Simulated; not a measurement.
# P4O: what a guessed cell relaxes into

The task: take a trial cell of P4O to zero force and stress.

Program: an electronic-structure code. Level of theory: DFT PBE, scalar-relativistic, plane waves, PAW. These are calculated values, not measurements.

## 1. Starting point

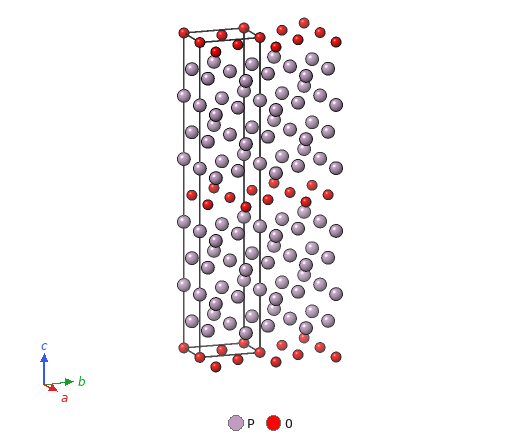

The starting structure, seen slightly off an axis (phosphorus pink, oxygen red). 2×2×1 cells are drawn. Atoms on the faces are drawn again on the opposite ones. The cell drawn here is the conventional one.

Coordinates:

```
P O
1.0
     0.00000    2.31870   11.67477
     1.65494    0.00000   11.67477
     1.65494    2.31870    0.00000
P O
4 1
Direct
  0.40036 0.40036 0.59964
  0.80024 0.80024 0.19976
  0.19976 0.19976 0.80024
  0.59964 0.59964 0.40036
  0.00000 0.00000 0.00000
```

Recipe of the guess: species swapped into a database cell of CrFe4 (Fmmm, No. 69), with O on the Cr sites and P on the Fe sites. The dimensions are guesses.

## 2. The guess as it stands, on a coarse mesh

input.yaml reads:

```yaml
crystal:
  lattice:
    - [0.0, 2.31870124, 11.67476989]
    - [1.65494391, 0.0, 11.67476989]
    - [1.65494391, 2.31870124, 0.0]
  atoms:
    - { symbol: P, position: [0.40036401, 0.40036401, 0.59963599] }
    - { symbol: P, position: [0.80023599, 0.80023599, 0.19976401] }
    - { symbol: P, position: [0.19976401, 0.19976401, 0.80023599] }
    - { symbol: P, position: [0.59963599, 0.59963599, 0.40036401] }
    - { symbol: O, position: [0.0, 0.0, 0.0] }
basis:
  ecutwfc: 420
kpoints:
  mp_grid: { grid: [6, 6, 6] }
hamiltonian:
  xc: pbe
scf:
  occupations: { method: gaussian, width: 0.1 }
  lower_state_search: "off"
output:
  forces: true
  stress: true
  eigenvalues: true
```

Command:

```bash
> dft run input.yaml --threads 1 --pin off --max-ram 2560MiB --backend cpu --events-out ev --progress --plain --runs-dir out
```

Log, cut to the lines that bear on the results:

```text
[...]
SCF converged after 8 iterations
Free energy (F): -3581.651291 eV
[...]
E sigma→0 (E₀):  -3581.635963 eV
Entropy (-TS):   -0.030656 eV (-6.131 meV/atom)
Fermi energy:    5.838767 eV
[...]
--- Forces (eV/Å), atoms counted from 1 ---
  atom   1  P     -0.00000000    -0.00000000     0.24316409
  atom   2  P     -0.00000000    -0.00000000     0.47312022
  atom   3  P      0.00000000     0.00000000    -0.47312022
  atom   4  P      0.00000000     0.00000000    -0.24316409
  atom   5  O      0.00000000     0.00000000     0.00000000
[...]
--- Stress (GPa, compression-positive) ---
      -14.390723      -0.000000       0.000000
       -0.000000     -13.575054      -0.000000
        0.000000      -0.000000     -21.834075
  P = ⅓ Tr σ = -16.6000 GPa (-166.000 kbar)
--- Band table (eV; the first three rows and the last of 46) ---
  k-point 0: bands = ["-10.3591", "-7.8714", "-7.0488", "-5.4968", "-4.1586", "1.0964", "2.5357", "5.8262", "5.9178", "6.2201", "6.7042", "8.0562", "8.8072", "9.8099", "10.0573", "10.2046", "10.5316", "10.8640"]
[...]
```

Wall time 3.6 s (1 thread of AMD EPYC 7B13 (Zen 3), shared host); peak memory 0.41 GiB.

The probe gives pressure -16.6 GPa, largest force 0.47 eV/Å, gap on this mesh none (metal). A guess like this is first relaxed loosely on the coarse mesh.

## 3. Spin check on a coarse mesh

input.yaml, as its differences from that of step 2:

```diff
@@ -10,3 +10,3 @@
     - { symbol: P, position: [0.59963599, 0.59963599, 0.40036401] }
-    - { symbol: O, position: [0.0, 0.0, 0.0] }
+    - { symbol: O, position: [0.0, 0.0, 0.0], spin: 1.0 }
 basis:
@@ -24 +24,4 @@
   eigenvalues: true
+  populations: true
+magnetization:
+  spin_polarized: true
```

Command:

```bash
> dft run input.yaml --threads 1 --pin off --max-ram 2560MiB --backend cpu --events-out ev --progress --plain --runs-dir out
```

Log, cut to the lines that bear on the results:

```text
[...]
SCF converged after 22 iterations
Magnetization: 1.1576 μB (13.5788 up, 12.4212 down)
Absolute magnetization: 1.3968 μB (∫|ρ↑−ρ↓|, with the PAW one-centre terms)
Spin contamination: 0.1771 ħ² per cell (⟨S²⟩ above its minimum at these occupations)
[...]
  k-point 0 ↑: bands = ["-11.6088", "-7.7642", "-6.9457", "-5.4247", "-4.0701", "1.1754", "2.2440", "4.4472", "4.6423", "5.4347", "6.7643", "8.1678", "8.8927", "9.9102", "10.0888", "10.3224", "10.6384", "10.9577", "11.0380"]
[...]
--- Löwdin populations: 5 sites ---
  site symbol       q [e]    m [muB]
     0      P      4.7424    -0.0588
     1      P      4.9520     0.0095
     2      P      4.9520     0.0095
     3      P      4.7424    -0.0588
     4      O      6.3409     1.2642
  spilling = 0.010395 (of n_electrons = 26.000000)
```

Wall time 14 s (1 thread of AMD EPYC 7B13 (Zen 3), shared host); peak memory 0.46 GiB.

By site:

```csv
atom,moment in the atom's sphere (μB),Löwdin electrons
P1,-0.03,4.74
P2,0.01,4.95
P3,0.01,4.95
P4,-0.03,4.74
O5,1.23,6.34
```

The Löwdin counts miss 0.27 of the 26 electrons, which the atomic orbitals do not span, so they are no charges.

The same cell is solved with trial moments on O. The largest site moment that stays is 1.23 μB and the cell's total 1.16 μB. The workflow keeps spin only above 0.25 μB on a site, so spin is kept from here on.

[end of part 1 of 4]
